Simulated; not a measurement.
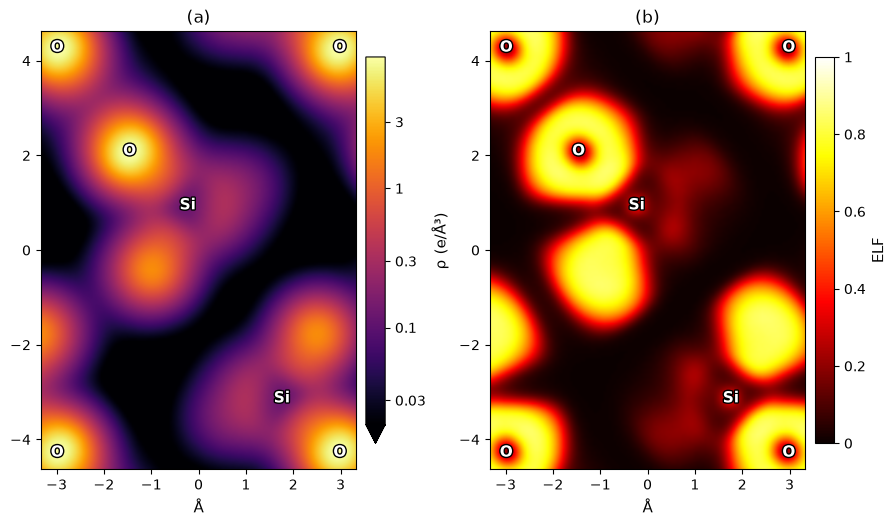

Figure 1: SiO₂. (a) valence charge density (pseudo); (b) electron localisation function on the (110) plane of the conventional cell.

Space group P3₁21; a point of a scan over the structure, not its minimum; not relaxed (largest force 1.0 eV/Å); computed pressure about −8 GPa in this cell; PAW files of the earlier set (soft_1).

All numbers below come from an electronic-structure code, DFT PBE, scalar-relativistic, plane waves, PAW.

### Read the bonding off the picture.

The section cuts through Si and O sites. Atoms just off the plane (Si, 0.9 Å away and O, 0.6 Å away) can leave unmarked features too. Si–O (1.68 Å): the density is about 1.1 e/Å³ at the midpoint; the ELF peaks at about 0.85 between the atoms: a shared but strongly polarised pair. Between the atoms the lowest density in this plane is 0.005 e/Å³. The ELF also peaks beside O, away from the bonds: lone-pair regions.

The PBE single point behind this (9 atoms in its input) took 3.8 s of wall time on 2 threads of AMD EPYC 9R45 (Zen 5), with a peak memory of 0.51 GiB. The host was shared with other jobs. The program was a development build.
